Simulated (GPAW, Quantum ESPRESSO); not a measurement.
# Core-hole calculation of the O K edge in Ca3GeO (Pm-3m)

Aim: the O K edge of Ca3GeO (Pm-3m) by two routes, a Lanczos recursion (XSpectra) and a sum over empty bands (GPAW), to see which features are robust.

Main program and level: Quantum ESPRESSO 7.5; core-hole supercells, plane-wave PAW LDA (first program; GPAW 26.7.0 follows as the second).

## 1. Starting point

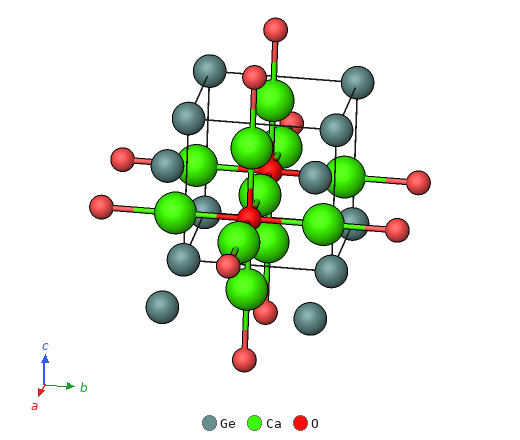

The cell as given, slightly off an axis (germanium teal, calcium green, oxygen red). 2×1×1 cells are drawn. Some periodic images of atoms are drawn too.

## 2. The field without a hole (Quantum ESPRESSO)

A plain self-consistent run shows whether there is a gap, which decides the set-up of the core-hole run.

Input file scf.in:

```
&control
   calculation='scf', prefix='x', pseudo_dir='../pp', outdir='tmp', tprnfor=.true.
/
&system
   ibrav=0, nat=5, ntyp=3, nbnd=24
   ecutwfc=50, ecutrho=360
   occupations='smearing', smearing='mv', degauss=0.015
/
&electrons
   conv_thr=5.0e-08, electron_maxstep=120
   mixing_beta=0.5
/
ATOMIC_SPECIES
Ge 1.0 Ge.lda-n-kjpaw.UPF
Ca 1.0 Ca.lda-spn-kjpaw.UPF
O3 1.0 O.lda-n-kjpaw.UPF
CELL_PARAMETERS angstrom
  4.72800000 0.00000000 0.00000000
  0.00000000 4.72800000 0.00000000
  0.00000000 0.00000000 4.72800000
ATOMIC_POSITIONS crystal
Ge   0.00000000 0.00000000 0.00000000
Ca   0.50000000 0.00000000 0.50000000
Ca   0.00000000 0.50000000 0.50000000
Ca   0.50000000 0.50000000 0.00000000
O3   0.50000000 0.50000000 0.50000000
K_POINTS automatic
6 6 6 0 0 0
```

Input file Ge.lda-n-kjpaw.ld1.in:

```
&input
   title='Ge', zed=32., rel=1, iswitch=3, dft='PZ',
   config='[Ar] 4s2 4p2 3d10 4d-1'
/
&inputp
   file_pseudopw='Ge.lda-n-kjpaw.UPF', author='',
   lpaw=.true.,
   pseudotype=3,
   lloc=2,
   which_augfun='PSQ',
   rmatch_augfun_nc=.true.,
   nlcc=.true.,
   new_core_ps=.true.,
   rcore=1.8,
   tm=.true.,
   lgipaw_reconstruction=.true., use_paw_as_gipaw=.true.
/
5
4S  1  0  2.00  0.00  1.50  1.70  0.0
4S  1  0  0.00  0.30  1.50  1.70  0.0
4P  2  1  2.00  0.00  1.50  2.00  0.0
4P  2  1  0.00  0.30  1.50  2.00  0.0
4D  3  2 -2.00  0.50  2.20  2.20  0.0
```

Input file Ca.lda-spn-kjpaw.ld1.in:

```
&input
   title='Ca', zed=20., rel=1, iswitch=3, dft='PZ',
   config='[Ar] 4s2 4p0 3d-1'
/
&inputp
   file_pseudopw='Ca.lda-spn-kjpaw.UPF', author='',
   lpaw=.true.,
   pseudotype=3,
   lloc=-1,
   rcloc=1.5,
   which_augfun='PSQ',
   rmatch_augfun_nc=.true.,
   nlcc=.true.,
   new_core_ps=.true.,
   rcore=1.0,
   tm=.true.,
   lgipaw_reconstruction=.true., use_paw_as_gipaw=.true.
/
6
3S  1  0  2.00  0.00  1.20  1.30  0.0
4S  2  0  2.00  0.00  1.20  1.30  0.0
3P  2  1  6.00  0.00  1.40  1.60  0.0
4P  3  1  0.00  0.00  1.40  1.60  0.0
3D  3  2  0.00  0.05  1.20  1.70  0.0
3D  3  2  0.00  1.00  1.20  1.70  0.0
```

Input file O.lda-n-kjpaw.ld1.in:

```
&input
   title='O', zed=8., rel=1, iswitch=3, dft='PZ',
   config='[He] 2s2 2p4'
/
&inputp
   file_pseudopw='O.lda-n-kjpaw.UPF', author='',
   lpaw=.true.,
   pseudotype=3,
   lloc=-1,
   rcloc=1.1,
   which_augfun='PSQ',
   rmatch_augfun_nc=.true.,
   nlcc=.true.,
   new_core_ps=.true.,
   rcore=0.7,
   tm=.true.,
   lgipaw_reconstruction=.true., use_paw_as_gipaw=.true.
/
4
2S  1  0  2.00  0.00  1.00  1.30  0.0
2S  1  0  0.00  1.00  1.00  1.30  0.0
2P  2  1  4.00  0.00  0.90  1.35  0.0
2P  2  1  0.00  0.05  0.90  1.35  0.0
```

Run with:

```console
> OMP_NUM_THREADS=1 mpirun --oversubscribe --bind-to none -np 4 pw.x -nk 4 -in scf.in > scf.out
```

The program printed:

```text
     [... banner and references ...]
using ibrav=0 with symmetry is DISCOURAGED, use correct ibrav instead

     G-vector sticks info
     --------------------

     Using Slab Decomposition

     bravais-lattice index     =            0
     lattice parameter (alat)  =       8.9346  a.u.
     unit-cell volume          =     713.2290 (a.u.)^3
     number of atoms/cell      =            5
     number of atomic types    =            3
     number of electrons       =        40.00
     number of Kohn-Sham states=           24
     kinetic-energy cutoff     =      50.0000  Ry
     charge density cutoff     =     360.0000  Ry
     scf convergence threshold =      5.0E-08
     mixing beta               =       0.5000
     number of iterations used =            8  plain     mixing
     Exchange-correlation= SLA  PZ   NOGX NOGC
                           (   1   1   0   0   0   0   0)

     celldm(1)=   8.934625  celldm(2)=   0.000000  celldm(3)=   0.000000
     celldm(4)=   0.000000  celldm(5)=   0.000000  celldm(6)=   0.000000

     crystal axes: (cart. coord. in units of alat)
               a(1) = (   1.000000   0.000000   0.000000 )
               a(2) = (   0.000000   1.000000   0.000000 )
               a(3) = (   0.000000   0.000000   1.000000 )

     reciprocal axes: (cart. coord. in units 2 pi/alat)
               b(1) = (  1.000000  0.000000  0.000000 )
               b(2) = (  0.000000  1.000000  0.000000 )
               b(3) = (  0.000000  0.000000  1.000000 )

     PseudoPot. #1 for Ge:     Pseudo is Projector augmented-wave + core cor, Zval =  4.0

     PseudoPot. #2 for Ca:     Pseudo is Projector augmented-wave + core cor, Zval = 10.0

     ../pp/O.lda-n-kjpaw.UPF
     Pseudo is Projector augmented-wave + core cor, Zval =  6.0
     Shape of augmentation charge: PSQ
     Using radial grid of 1095 points,  4 beta functions with:
                l(1) =   0
                l(2) =   0
                l(3) =   1
                l(4) =   1
     Q(r) pseudized with 0 coefficients

     atomic species   valence    mass     pseudopotential
     Ge                4.00     1.00000     Ge( 1.00)
     Ca               10.00     1.00000     Ca( 1.00)
     O3                6.00     1.00000     O ( 1.00)

     48 Sym. Ops., with inversion, found

   Cartesian axes

     site n.     atom                  positions (alat units)
         1        Ge     tau(   1) = (   0.0000000   0.0000000   0.0000000  )
         2        Ca     tau(   2) = (   0.5000000   0.0000000   0.5000000  )
         3        Ca     tau(   3) = (   0.0000000   0.5000000   0.5000000  )
         4        Ca     tau(   4) = (   0.5000000   0.5000000   0.0000000  )
         5        O3     tau(   5) = (   0.5000000   0.5000000   0.5000000  )

     number of k points=    20  Marzari-Vanderbilt smearing, width (Ry)=  0.0150
                       cart. coord. in units 2pi/alat
        k(    1) = (   0.0000000   0.0000000   0.0000000), wk =   0.0092593
        k(    2) = (   0.0000000   0.0000000   0.1666667), wk =   0.0555556
        k(    3) = (   0.0000000   0.0000000   0.3333333), wk =   0.0555556
        k(    4) = (   0.0000000   0.0000000  -0.5000000), wk =   0.0277778
        k(    5) = (   0.0000000   0.1666667   0.1666667), wk =   0.1111111
[...]
k(   18) = (   0.3333333   0.3333333  -0.5000000), wk =   0.1111111
        k(   19) = (   0.3333333  -0.5000000  -0.5000000), wk =   0.0555556
        k(   20) = (  -0.5000000  -0.5000000  -0.5000000), wk =   0.0092593

     Dense  grid:    82057 G-vectors     FFT dimensions: (  54,  54,  54)

     Smooth grid:    34049 G-vectors     FFT dimensions: (  45,  45,  45)

     Initial potential from superposition of free atoms

     starting charge      39.9868, renormalised to      40.0000
     Starting wfcs are   32 randomized atomic wfcs
     Checking if some PAW data can be deallocated...

[...]
estimated scf accuracy    <       0.00359126 Ry

[...]
c_bands:  2 eigenvalues not converged
     c_bands:  1 eigenvalues not converged
[...]
total energy              =    -589.92885522 Ry
[...]
iteration # 11     ecut=    50.00 Ry     beta= 0.50
     Davidson diagonalization with overlap
     ethr =  2.02E-08,  avg # of iterations =  1.8

     total energy              =    -589.92884724 Ry
     estimated scf accuracy    <       0.00001890 Ry

     iteration # 12     ecut=    50.00 Ry     beta= 0.50
     Davidson diagonalization with overlap
     ethr =  2.02E-08,  avg # of iterations =  4.1

     total energy              =    -589.92884996 Ry
     estimated scf accuracy    <       0.00000026 Ry

     iteration # 13     ecut=    50.00 Ry     beta= 0.50
     Davidson diagonalization with overlap
     ethr =  6.47E-10,  avg # of iterations =  7.6

     End of self-consistent calculation

          k = 0.0000 0.0000 0.0000 (  4337 PWs)   bands (ev):

   -32.6537 -32.5361 -32.5361 -14.1656 -14.1656 -14.1656 -13.8266 -13.8266
   -13.8266 -13.6900 -13.6900 -13.6900 -10.5806   0.1465   3.9596   3.9596
     3.9596   8.2312   8.2312   8.3375   8.3375   8.3375   8.8665   8.8665

          k = 0.0000 0.0000 0.1667 (  4248 PWs)   bands (ev):

   -32.6466 -32.5428 -32.5360 -14.1716 -14.1476 -14.1476 -13.8328 -13.8328
   -13.8292 -13.7577 -13.7019 -13.7019 -10.4532   0.2483   3.6964   3.9257
[...]
k = 0.0000 0.0000 0.3333 (  4228 PWs)   bands (ev):

[...]
k = 0.0000 0.0000-0.5000 (  4220 PWs)   bands (ev):

[...]
k = 0.0000 0.1667 0.1667 (  4250 PWs)   bands (ev):

[...]
k = 0.0000 0.1667 0.3333 (  4246 PWs)   bands (ev):

[...]
k = 0.0000 0.1667-0.5000 (  4254 PWs)   bands (ev):

[...]
k = 0.0000 0.3333 0.3333 (  4254 PWs)   bands (ev):

[...]
k = 0.0000 0.3333-0.5000 (  4274 PWs)   bands (ev):

[...]
k = 0.0000-0.5000-0.5000 (  4260 PWs)   bands (ev):

[...]
k = 0.1667 0.1667 0.1667 (  4235 PWs)   bands (ev):

[...]
k = 0.1667 0.1667 0.3333 (  4251 PWs)   bands (ev):

[...]
k = 0.1667 0.1667-0.5000 (  4268 PWs)   bands (ev):

[...]
k = 0.1667 0.3333 0.3333 (  4258 PWs)   bands (ev):

[...]
k = 0.1667 0.3333-0.5000 (  4276 PWs)   bands (ev):

[...]
k = 0.1667-0.5000-0.5000 (  4252 PWs)   bands (ev):

[...]
k = 0.3333 0.3333 0.3333 (  4296 PWs)   bands (ev):

[...]
k = 0.3333 0.3333-0.5000 (  4258 PWs)   bands (ev):

[...]
k = 0.3333-0.5000-0.5000 (  4256 PWs)   bands (ev):

[...]
k =-0.5000-0.5000-0.5000 (  4272 PWs)   bands (ev):

   -32.5733 -32.5733 -32.5733 -14.9459 -14.0761 -14.0761 -14.0761 -13.6893
   -13.6893 -13.6803 -13.6803 -13.6803  -9.3565   0.8646   2.6007   2.6007
     2.6007   6.8300   6.8300   6.8300   9.2885   9.2885   9.2885  10.8933

     the Fermi energy is     8.2837 ev

!    total energy              =    -589.92885027 Ry
     total all-electron energy =     -8414.881138 Ry
     estimated scf accuracy    <       0.00000002 Ry
     smearing contrib. (-TS)   =       0.00008225 Ry
     internal energy E=F+TS    =    -589.92893252 Ry

     The total energy is F=E-TS. E is the sum of the following terms:
     one-electron contribution =    -108.10046368 Ry
     hartree contribution      =      69.02262461 Ry
     xc contribution           =     -50.12756250 Ry
     ewald contribution        =    -174.72197603 Ry
     one-center paw contrib.   =    -326.00155491 Ry

     convergence has been achieved in  13 iterations

     Forces acting on atoms (cartesian axes, Ry/au):

     atom    1 type  1   force =     0.00000000    0.00000000    0.00000000
     atom    2 type  2   force =     0.00000000    0.00000000    0.00000000
     atom    3 type  2   force =     0.00000000    0.00000000    0.00000000
     atom    4 type  2   force =     0.00000000    0.00000000    0.00000000
     atom    5 type  3   force =     0.00000000    0.00000000    0.00000000

     Total force =     0.000000     Total SCF correction =     0.000000

     XML data file, charge density, pseudopotentials, collected wavefunctions

=------------------------------------------------------------------------------=
   JOB DONE.
=------------------------------------------------------------------------------=
```

The job ended after 22 s (4 MPI ranks of Arm Neoverse V1, shared host; peak memory 0.17 GiB).

Absorbing atoms carry a label of their own (element plus a letter or digit), as the spectrum program needs them as separate species.

The mesh shows no gap, so the system is treated as a metal and the core electron is put at the Fermi level (neutral cell).

## 3. Spectrum without a core hole, O atom 5 (Quantum ESPRESSO)

Without a hole the spectrum is the empty density of states of the right symmetry on the absorber, weighted by matrix elements. It needs only the small cell and serves as the baseline.

The absorber has 6 Ca at 2.36 Å (octahedral, site symmetry m-3m).

Input file xspectra.in:

```
&input_xspectra
   calculation='xanes_dipole', edge='K'
   prefix='x', outdir='tmp', xiabs=3, xe0=8.2837
   xonly_plot=.false., x_save_file='xanes.sav'
   xniter=3000, xcheck_conv=20, xerror=0.005
   xcoordcrys=.false., xepsilon(1)=1, xepsilon(2)=0, xepsilon(3)=0
/
&plot
   xnepoint=413, xemin=-10, xemax=45, terminator=.true., cut_occ_states=.true.
   xgamma=0.4
/
&pseudos
   filecore='../O.wfc'
/
&cut_occ
   cut_desmooth=0.1, cut_stepl=0.05, cut_stepu=0.05, cut_ierror=1e-5
/
6 6 6 0 0 0
```

Run with:

```console
> OMP_NUM_THREADS=1 mpirun --oversubscribe --bind-to none -np 4 xspectra.x -nk 4 -in xspectra.in > xspectra.out
```

The program printed:

```text
     [... banner and references ...]
Reading input_file

     calculation: xanes_dipole

     xepsilon  [cartesian coordinates]:   1.000000   0.000000   0.000000

     xonly_plot: FALSE
        => complete calculation: Lanczos + spectrum plot

     filecore (core-wavefunction file): ../O.wfc

     main plot parameters:
        cut_occ_states: TRUE
        gamma_mode:  constant
        -> using xgamma [eV]:  0.40
        xemin [eV]: -10.00
        xemax [eV]:  45.00
        xnepoint:  413
        xe0 [eV]:   8.283700 (energy zero read in input file)

[...]
Results of STEP 1 successfully written in x_save_file
     x_save_file name:
     ->  xanes.sav
     x_save_file version:  2

     ... End STEP 1 ...

     ... Begin STEP 2 ...

     The spectrum is calculated using the following parameters:
        xe0 [eV]:    8.2837
        the occupied states are elimintate from the spectrum
        xemin [eV]: -10.00
        xemax [eV]:  45.00
        xnepoint:  413
        constant broadening parameter [eV]:    0.400
        Core level energy [eV]:  -543.1
         (from electron binding energy of neutral atoms in X-ray data booklet)

     Cross-section successfully written in xanes.dat

     ... End STEP 2 ...

                                END JOB XSpectra
```

The job ended after 67 s (4 MPI ranks; peak memory 0.14 GiB).

The O K spectrum, O atom 5, no core hole (energy from the energy zero of the input (xe0, at the border of filled and empty states); intensity scaled to a mean of 1 over the first 20 eV; the points at xe0, where the cut of filled states can leave a spike, are interpolated):

```
E (eV)  intensity
  -2.0       0.05
  -0.5       0.11
   1.0       0.67
   2.5       1.15
   4.0       0.98
   5.5       2.58
   7.0       1.32
   8.5       1.41
  10.0       0.50
  11.5       0.51
  13.0       0.71
  14.5       1.00
  16.0       0.90
  17.5       0.56
  19.0       0.86
  20.5       0.61
  22.0       1.12
  23.5       0.76
  25.0       0.97
  26.5       0.68
  28.0       0.81
  29.5       0.69
  31.0       0.76
```

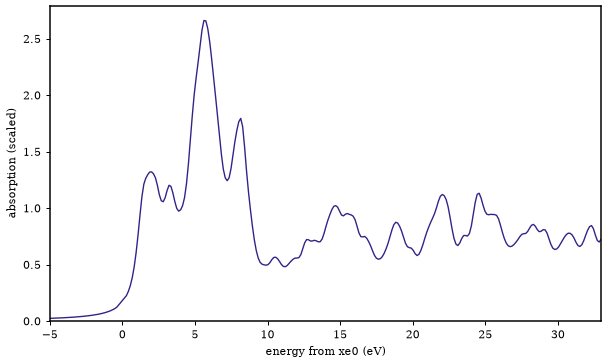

The O K edge, O atom 5, no core hole: main maxima at 2.0, 5.6 and 8.2 eV.

Main maxima below 24 eV (height): 2.0 eV (1.32), 3.2 eV (1.20), 5.6 eV (2.66), 8.2 eV (1.79), 14.7 eV (1.02) and 22.0 eV (1.12). A K edge sees empty p states on the absorber.

## 4. Another broadening

The final state's lifetime shortens with energy, so measured features broaden above the edge; the saved Lanczos coefficients are redrawn with a width that grows.

Input file xspectra_plot.in:

```
&input_xspectra
   calculation='xanes_dipole', edge='K'
   prefix='x', outdir='tmp', xiabs=3, xe0=8.2837
   xonly_plot=.true., x_save_file='xanes.sav'
   xniter=3000, xcheck_conv=20, xerror=0.005
   xcoordcrys=.false., xepsilon(1)=1, xepsilon(2)=0, xepsilon(3)=0
/
&plot
   xnepoint=413, xemin=-10, xemax=45, terminator=.true., cut_occ_states=.true.
   gamma_mode='variable', gamma_energy(1)=4, gamma_energy(2)=25, gamma_value(1)=0.3, gamma_value(2)=2.5
/
&pseudos
   filecore='../O.wfc'
/
&cut_occ
   cut_desmooth=0.1, cut_stepl=0.05, cut_stepu=0.05, cut_ierror=1e-5
/
6 6 6 0 0 0
```

Run with:

```console
> OMP_NUM_THREADS=1 xspectra.x -in xspectra_plot.in > xspectra_plot.out
```

The program printed:

```text
     [... banner and references ...]
Reading input_file
     -------------------------------------------------------------------------

     calculation: xanes_dipole

     xonly_plot: TRUE
        => only the spectrum plot

     main plot parameters:
        cut_occ_states: TRUE
        gamma_mode:  variable
        -> first, constant up to point ( 4.00, 0.30) [eV]
        -> then, linear up to point (25.00, 2.50) [eV]
        -> finally, constant up to xemax
        xemin [eV]: -10.00
        xemax [eV]:  45.00
        xnepoint:  413
[...]
xemin [eV]: -10.00
        xemax [eV]:  45.00
        xnepoint:  413
        energy-dependent broadening parameter:
         -> first, constant up to point ( 4.00, 0.30) [eV]
         -> then, linear up to point (25.00, 2.50) [eV]
         -> finally, constant up to xemax
        Core level energy [eV]:  -543.1
         (from electron binding energy of neutral atoms in X-ray data booklet)

     Cross-section successfully written in xanes.dat

     -------------------------------------------------------------------------
                                END JOB XSpectra
     -------------------------------------------------------------------------
[key lines of the parts left out:]
Fermi level [eV]:   8.4466
```

Wall time 2.7 s (1 MPI rank); peak memory 0.05 GiB.

With a Lorentzian half width 0.3 eV up to 4 eV, rising linearly to 2.5 eV at 25 eV, the maxima are 1.9 eV (1.40), 3.2 eV (1.28), 5.6 eV (2.53), 7.9 eV (1.48), 15.0 eV (0.83) and 22.4 eV (0.80).

## 5. Supercell without a hole, the energy reference (Quantum ESPRESSO)

The photon energy needs a difference of total energies, so the cell and mesh of the coming hole run are first run without a hole.

Input file scf.in:

```
&control
   calculation='scf', prefix='x', pseudo_dir='../pp', outdir='tmp', tprnfor=.true.
/
&system
   ibrav=0, nat=10, ntyp=3, nbnd=49
   ecutwfc=50, ecutrho=360
   occupations='smearing', smearing='mv', degauss=0.015
/
&electrons
   conv_thr=1.0e-07, electron_maxstep=120
   mixing_beta=0.5
/
ATOMIC_SPECIES
Ge 1.0 Ge.lda-n-kjpaw.UPF
Ca 1.0 Ca.lda-spn-kjpaw.UPF
O 1.0 O.lda-n-kjpaw.UPF
CELL_PARAMETERS angstrom
  4.72800000 0.00000000 4.72800000
  0.00000000 4.72800000 4.72800000
  -4.72800000 0.00000000 4.72800000
ATOMIC_POSITIONS crystal
Ge   0.00000000 0.00000000 0.00000000
Ge   0.50000000 0.00000000 0.50000000
Ca   0.50000000 0.00000000 0.00000000
Ca   0.00000000 0.00000000 0.50000000
Ca   0.00000000 0.50000000 0.00000000
Ca   0.50000000 0.50000000 0.50000000
Ca   0.00000000 0.50000000 0.50000000
Ca   0.50000000 0.50000000 0.00000000
O    0.25000000 0.50000000 0.75000000
O    0.75000000 0.50000000 0.25000000
K_POINTS automatic
5 5 5 0 0 0
```

Run with:

```console
> OMP_NUM_THREADS=1 mpirun --oversubscribe --bind-to none -np 4 pw.x -nk 4 -in scf.in > scf.out
```

The program printed:

```text
     [... banner and references ...]
[banner, memory and clock lines left out]
Found identity + ( -0.5000  0.0000 -0.5000) symmetry
     This is a supercell, fractional translations are disabled
     using ibrav=0 with symmetry is DISCOURAGED, use correct ibrav instead

     G-vector sticks info

     bravais-lattice index     =            0
     lattice parameter (alat)  =      12.6355  a.u.
     unit-cell volume          =    1426.4580 (a.u.)^3
[...]
atom    1 type  1   force =     0.00000000   -0.00000000   -0.00000000
     atom    2 type  1   force =     0.00000000   -0.00000000    0.00000000
     atom    3 type  2   force =    -0.00000000    0.00000000   -0.00000000
[...]
atom    9 type  3   force =    -0.00000000    0.00000000   -0.00000000
     atom   10 type  3   force =     0.00000000    0.00000000    0.00000000

     Total force =     0.000000     Total SCF correction =     0.000000

     XML data file, charge density, pseudopotentials, collected wavefunctions
[key lines of the parts left out:]
!    total energy              =   -1179.85916523 Ry
the Fermi energy is     8.3332 ev
convergence has been achieved in  12 iterations
```

The job ended after 60 s (4 MPI ranks; peak memory 0.32 GiB; 4 min of CPU time).

Reference energy: -228980.601 eV with the cores included.

[end of part 1 of 4]

[Banner, clock and machine lines of the logs are left out without a mark of their own.]

[Logs are printed without paths, hosts, clocks, repeated set-up lines and the standing remarks that a program may print on its own settings, such as how far it seeks lower states.]

[Hosts, paths, dates, database ids (printed as entryN), source tags and the programs' standing remarks are cut or masked in the printed files.]

[Lists of maxima count a maximum above −3 eV only where it reaches 4 % of the highest in the window and stands out from its surroundings by 2 % of it (1.5 % where it reaches 55 %); shoulders and weaker maxima are passed over, and of the rest the first, up to two pre-edge ones and the few strongest are named.]
